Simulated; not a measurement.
# ReS2: the cost of one run

Computed with an electronic-structure code (DFT PBE+D3(BJ), scalar-relativistic, plane waves, PAW, unless a step's input says otherwise).

7 further runs of the same task are left out: 1 that didn't finish, 6 set aside as unsound or not needed.

### 1 The starting structure

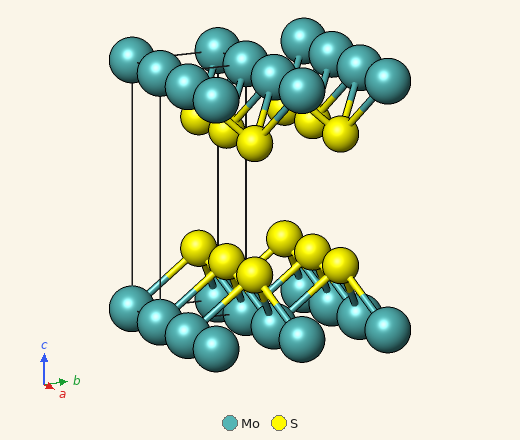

Start, viewed slightly off an axis; molybdenum teal, sulfur yellow. 3×2×1 cells are drawn. Atoms on the faces are drawn again on the opposite ones.

Coordinates:

```cif
data_structure
_symmetry_space_group_name_H-M 'P 1'
_symmetry_Int_Tables_number 1
_cell_length_a 3.1495
_cell_length_b 3.1495
_cell_length_c 6.6475
_cell_angle_alpha 90.000
_cell_angle_beta 90.000
_cell_angle_gamma 120.000
_cell_volume 57.11
loop_
_atom_site_label
_atom_site_type_symbol
_atom_site_fract_x
_atom_site_fract_y
_atom_site_fract_z
_atom_site_occupancy
Mo1 Mo 0.00000 0.00000 0.00000 1
S1 S 0.33333 0.66667 0.23569 1
S2 S 0.33333 0.66667 0.76431 1
```

It goes back to an entry of the Materials Project, which need not be the stable form.

This cell was relaxed beforehand with the same method: volume 19.04 Å³/atom, gap on the mesh 1.21 eV.

### 2 Mo → Re: the starting cell

ReS2 starts from the relaxed positions of MoS2, with all lengths scaled by 0.995, a guess from tabulated radii. Atoms that may carry a moment start with parallel spins.

### 3 Probe: one point at the start (ReS2)

File input.yaml:

```yaml
crystal:
  lattice:
    - [3.1322965839, 0.0, 0.0]
    - [-1.5661482919, 2.7126484138, 0.0]
    - [0.0, 0.0, 6.6111146441]
  atoms:
    - { symbol: Re, position: [0.0, 0.0, 0.0], spin: 1.0 }
    - { symbol: S, position: [0.3333333333, 0.6666666667, 0.2356926075] }
    - { symbol: S, position: [0.3333333333, 0.6666666667, 0.7643073925] }
basis:
  ecutwfc: 420
kpoints:
  mp_grid: { grid: [6, 6, 4] }
hamiltonian:
  xc: pbe
  dispersion: d3bj
scf:
  occupations: { method: gaussian, width: 0.1 }
  lower_state_search: "off"
output:
  forces: true
  stress: true
  eigenvalues: true
  populations: true
magnetization:
  spin_polarized: true
```

Command:

```
$ dft run input.yaml --threads 1 --pin off --max-ram 2560MiB --backend cpu --events-out ev --progress --plain --runs-dir out
```

**Question.** How long does this run take on 1 thread of Arm Neoverse V2, shared host, and how much memory does it need?

About 7 s, with a peak of 0.32 GiB.
